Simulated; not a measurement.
# ZrSe3 (P2_1/m): the dielectric response by several routes, part 2 of 2

Aim: the electronic dielectric constant of ZrSe3 (P2_1/m) by perturbation theory, a sum over states and the RPA step of G0W0.

Linear response on r2SCAN, plane waves, PAW. Known limits of the many-body steps: not at the basis limit; no spin-orbit coupling; coarse k mesh.

So far. Step 2 (Response to a homogeneous field): One over ε∞ averages 0.11, well under the quarter of exact exchange in PBE0, which by this rule of thumb may open the gap too far. Step 3 (Independent-particle spectrum): The sum gives ε∞ = 13.12, 10.44 and 8.47 without local fields.

## 3. Independent-particle spectrum (continued)

Level of this step: independent-particle optics on r2SCAN, plane waves, PAW.

Independent particles, no local fields, Gaussian width 0.2 eV. Loss function against photon energy; read off at these points:

| photon energy (eV) | xx | yy | zz |
| --- | --- | --- | --- |
| 0.0 | 0 | 0 | 0 |
| 2.0 | 0.0185 | 0.0485 | 0.0206 |
| 4.0 | 0.0395 | 0.0555 | 0.0538 |
| 6.0 | 0.146 | 0.123 | 0.0965 |
| 8.0 | 0.285 | 0.303 | 0.248 |
| 10.0 | 0.224 | 0.238 | 0.248 |
| 12.0 | 0.223 | 0.286 | 0.315 |
| 14.0 | 0.416 | 0.378 | 0.326 |
| 16.0 | 0.889 | 0.565 | 0.552 |
| 18.0 | 2.20 | 1.16 | 1.36 |
| 20.0 | 4.10 | 3.88 | 3.41 |
| 20.3 | 3.59 | 4.15 | 3.60 |
| 22.0 | 1.50 | 1.96 | 2.27 |
| 24.0 | 0.543 | 0.726 | 0.724 |

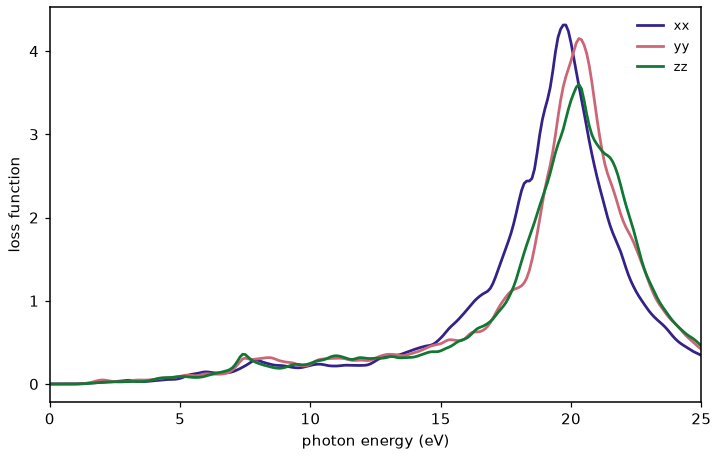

Loss function, plotted against photon energy.

## 4. RPA screening from the G0W0 run

G0W0 replaces the xc potential by the self-energy, built once from these orbitals. Only a window of levels is corrected, while the sums run over the empty bands that the input names.

This step: G0W0 on r2SCAN, plane waves, PAW.

input.yaml reads:

```yaml
crystal:
  lattice:
    - [5.4109, 0.0, 0.0]
    - [0.0, 3.7488, 0.0]
    - [-1.2294209091, 0.0, 9.3636349901]
  atoms:
    - { symbol: Zr, position: [0.285, 0.25, 0.656] }
    - { symbol: Zr, position: [0.715, 0.75, 0.344] }
    - { symbol: Se, position: [0.762, 0.25, 0.554] }
    - { symbol: Se, position: [0.238, 0.75, 0.446] }
    - { symbol: Se, position: [0.456, 0.25, 0.174] }
    - { symbol: Se, position: [0.544, 0.75, 0.826] }
    - { symbol: Se, position: [0.888, 0.25, 0.169] }
    - { symbol: Se, position: [0.112, 0.75, 0.831] }
kpoints:
  mp_grid: { grid: [4, 4, 2] }
hamiltonian:
  xc: r2scan
scf:
  occupations: { method: fixed }
gw:
  n_empty_bands: 955
  ecut_chi: 170.0
  qp_bands: [v2, c2]
  qp_kpoints: band_edges
  screening: { model: contour_deformation }
```

Started as:

```console
$ dft run input.yaml --threads 3 --pin off --max-ram 92160MiB --backend cuda --events-out ev --progress --plain --runs-dir out --devices 1 --max-vram 13GiB
```

Numbers of over 12 decimals in the logs are rounded to 6 here.

Log:

```text
GPUs: using 1 of 1 available (devices: 1).
[...]
GPU FFT provider: cuFFT
GPU libraries: cuBLAS 13.8.2, cuFFT 12.4.0, cuSOLVER 12.3.4
Crystal: 8 atoms, lattice volume = 189.936 Å³
Basis set: ecut = 500 eV, 4769 PW (Γ), exchange–correlation on 160×120×288 points (64 copies of the dense FFT grid, shifted against one another)
Bands: 72, of which v1, the nominal top of the filled ones, is band 60 counted from 1 (59 counted from 0)
[...]
1    62     10.9543   -10.0455    -4.9235   -15.1308  0.7467    11.1167    11.1161  root
[...]
17    59      7.9319   -17.3170     1.6452   -15.2277  0.7432     7.4814     7.4878  root
    17    60      7.9319   -17.3170     1.6452   -15.2277  0.7432     7.4814     7.4878  root
    17    61     10.2469   -10.7604    -3.6108   -14.6685  0.7637    10.5460    10.5442  root
    17    62     10.2469   -10.7604    -3.6108   -14.6685  0.7637    10.5460    10.5442  root
[key lines of the parts left out:]
SCF converged after 8 iterations
Free energy (F): -41268.592387 eV
Fermi energy:    9.322633 eV
```

It took 3 min on 1 × NVIDIA H100 80GB HBM3 (shared by 6 runs) with 3 threads of AMD EPYC 7R13 (Zen 3), shared host; peak memory 5.6 GiB.

Numbers from this step:

```yaml
bands_summed: 1015
rpa_eps_infinity_on_this_mesh_eigenvalues: 5.896, 10.88, 11.85
plane_waves_in_the_screening_matrix: 941
g0w0_gap_on_the_mesh: 1.250 eV
k_of_the_valence_top: 0, 0, 0
k_of_the_conduction_bottom: -0.5, 0, 0
starting_gap_on_the_mesh: 0.6314 eV
least_direct_g0w0_gap_on_the_computed_points: 1.547 eV
```

The gap on the mesh goes from 0.63 eV to 1.25 eV, a correction of +0.62 eV. Between the two edge states, bare exchange in place of the xc potential would open the gap by 5.28 eV, and correlation takes back 4.66 eV.

Mean over the mesh in bins of 0.25 1/Å. The static inverse dielectric function, diagonal by length of q+G:

| length of q+G (Å⁻¹) | static inverse dielectric function, diagonal |
| --- | --- |
| 0.31 | 0.163 |
| 0.76 | 0.249 |
| 1.01 | 0.324 |
| 1.50 | 0.469 |
| 1.75 | 0.542 |
| 2.25 | 0.668 |
| 2.50 | 0.715 |
| 3.00 | 0.791 |
| 3.25 | 0.821 |
| 3.76 | 0.871 |
| 4.00 | 0.892 |
| 4.50 | 0.925 |
| 4.75 | 0.938 |
| 5.25 | 0.957 |
| 5.50 | 0.965 |
| 6.00 | 0.976 |
| 6.25 | 0.980 |
| 6.65 | 0.986 |

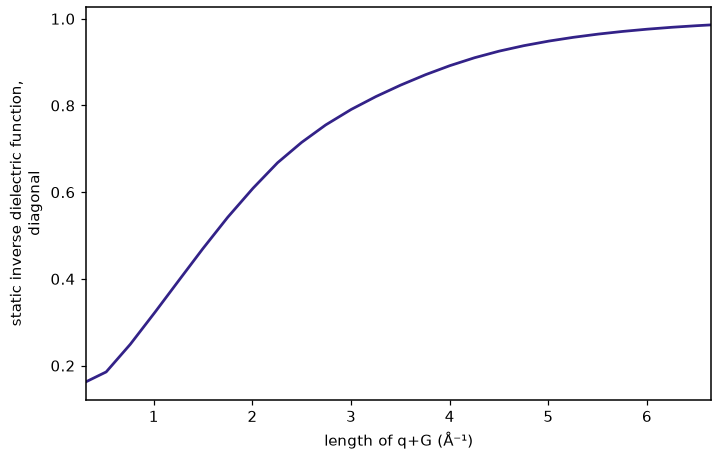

Static inverse dielectric function, diagonal, plotted against length of q+G.

## 5. The values together

Times are wall times on 1 × NVIDIA H100 80GB HBM3 (shared by 6 runs) with 3 threads of AMD EPYC 7R13 (Zen 3), shared host. The host was busy with other work, so they are no guide to cost.

| method | mesh | ε∞, low | middle | high | mean | time |
| --- | --- | --- | --- | --- | --- | --- |
| perturbation theory (local fields and xc kernel) | 4×6×2 (response on 840 points) | 6.39 | 10.32 | 11.56 | 9.42 | 4 min |
| sum over states (no local fields) | 4×6×4 | 8.47 | 10.44 | 13.12 | 10.67 | 3 min |
| RPA with local fields, on the GW mesh | 4×4×2 | 5.90 | 10.88 | 11.85 | 9.54 | 3 min |

## 6. Outcome

| Property | Result |
| --- | --- |
| perturbation theory (local fields and xc kernel) | 6.39, 10.32, 11.56 |
| sum over states (no local fields) | 8.47, 10.44, 13.12 |
| RPA with local fields, on the GW mesh | 5.90, 10.88, 11.85 |

What this shows: Mean Born effective charge: Zr1 3.34, Se3 -1.87, Se5 -0.78, Se7 -0.70 e. The most distinct maxima of the ε₂ (xx) lie at 2.8 and 4.0 eV, the highest at 4 eV. The loss function (xx) has its highest peak at 19.8 eV. The sum without local fields gives 10.67 in the mean against 9.42 by perturbation theory; local fields lower ε∞ and the xc kernel gives part of it back, though the sum also carries the error of its own mesh. The RPA values on the 4×4×2 mesh average 1.01 times those of perturbation theory (means 9.54 and 9.42, which can hide unlike anisotropies). Without the xc kernel RPA should lie a little lower; it lies higher here. Perturbation theory sums its response on a denser mesh of its own, so the coarser sum of the GW run is the likely cause. r2SCAN usually puts the gap too low, which tends to raise ε∞. Ions are clamped, so the lattice part of the static constant is not in these numbers.

[Paths, hosts, dates, memory and timing lines, banners, echoed tables and standing remarks are left out of the program output.]

[Logs are printed without paths, hosts, clocks, repeated set-up lines and the standing remarks that a program may print on its own settings, such as how far it seeks lower states.]

[Runs of the session that timed out or met a known fault of the program may be left out.]

[Cells called generated may have been cut or substituted from an entry of the Crystallography Open Database or the Materials Project.]

[Hosts, paths, dates, database ids (printed as entryN), source tags and the programs' standing remarks are cut or masked in the printed files.]
